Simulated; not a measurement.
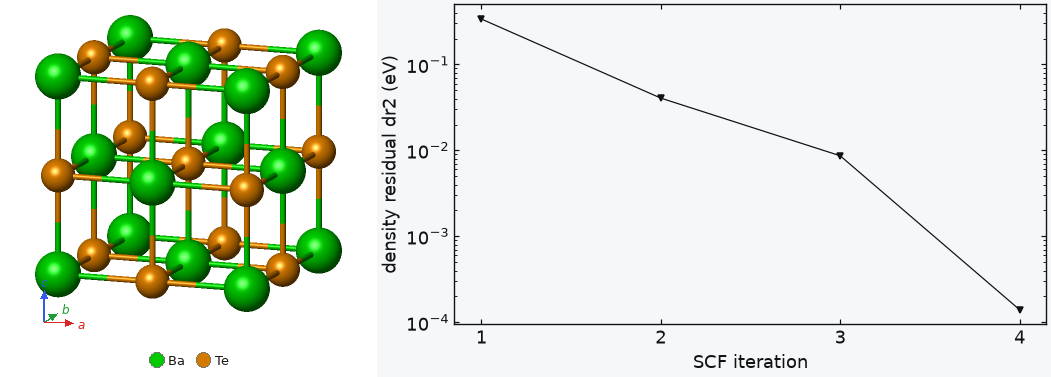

Beside the plot: the structure in its conventional cell.

The plot shows the SCF iterations of a calculation: density residual dr2.

BaTe (2 atoms in the cell), run with an electronic-structure code.

```
crystal:
  lattice:
    - [0.0, 3.41, 3.41]
    - [3.41, 0.0, 3.41]
    - [3.41, 3.41, 0.0]
  atoms:
    - { symbol: Ba, position: [0.0, 0.0, 0.0] }
    - { symbol: Te, position: [0.5, 0.5, 0.5] }
  symmetry: { detect: false }
kpoints:
  mp_grid: { grid: [10, 10, 10] }
  band_path:
    path:
      - [0.0, 0.0, 0.0]
      - [0.5, 0.0, 0.5]
      - [0.625, 0.25, 0.625]
      - [0.375, 0.375, 0.75]
      - [0.0, 0.0, 0.0]
      - [0.5, 0.5, 0.5]
      - [0.5, 0.25, 0.75]
      - [0.5, 0.0, 0.5]
    npoints: 5
scf:
  occupations: { method: fermi_dirac, width: 0.05 }
hamiltonian:
  xc: pbe
  pseudopotentials:
    kind: all_electron
    lapw: { basis_error: 0.00025 }
    relativity: none
output:
  forces: true
  stress: true
  eigenvalues: true
```

Run as:
```bash
dft run input.yaml --threads 1 --pin off --max-ram 2048MiB --backend cpu --events-out ev --progress --plain --runs-dir out
```

Was self-consistency reached?

Answer. It did not finish: the time limit cut it off after 4 iterations. The residual goes from 0.3 at the first step to 1.4 × 10⁻⁴ at the last.

Run time: the run behind this (2 atoms in its input) was stopped at its time limit after 2.1 min of wall time on one thread of Arm Neoverse V2, with a peak memory of 1.3 GiB. The host was shared, and the program was a development build.
